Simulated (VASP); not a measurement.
# Structure of SnF₄

SnF₄ (space group I4/mmm, No. 139); a = 4.104 Å and c = 7.977 Å. This is the relaxed structure, by PBEsol in VASP.

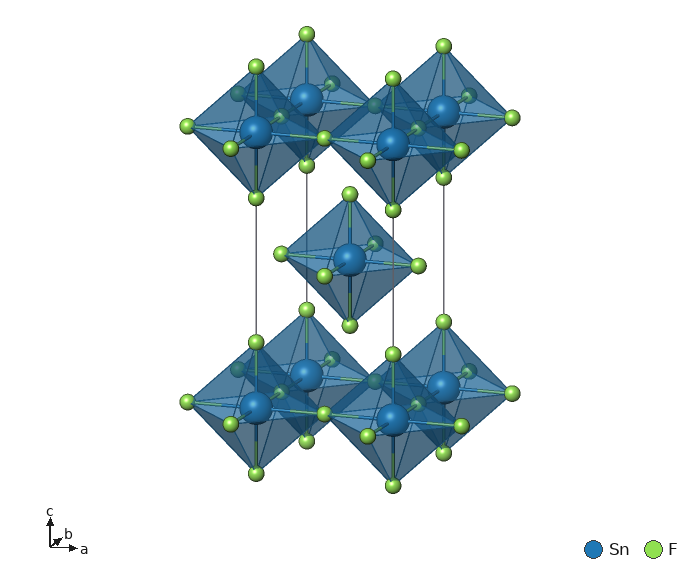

The Sn atoms sit inside the shaded polyhedra. The frame is the conventional cell. Atoms beyond the cell are drawn where they complete the neighbours of those inside.

Around each Sn lie six F, at the corners of a distorted octahedron, two at 1.90 Å and four at 2.05 Å. The SnF₆ octahedra share corners with one another. The bonds drawn link the atoms into layers; none run from one layer to the next.

The conventional cell holds 2 formula units in 134.3 Å³, which makes a density of 4.81 g/cm³.

Run time: 77 s on 8 MPI ranks of Intel Xeon 6975P-C (Granite Rapids), shared host (VASP, cell relaxation, PBEsol, SnF4, 5 atoms, k-mesh 10×10×10, cutoff 520 eV).
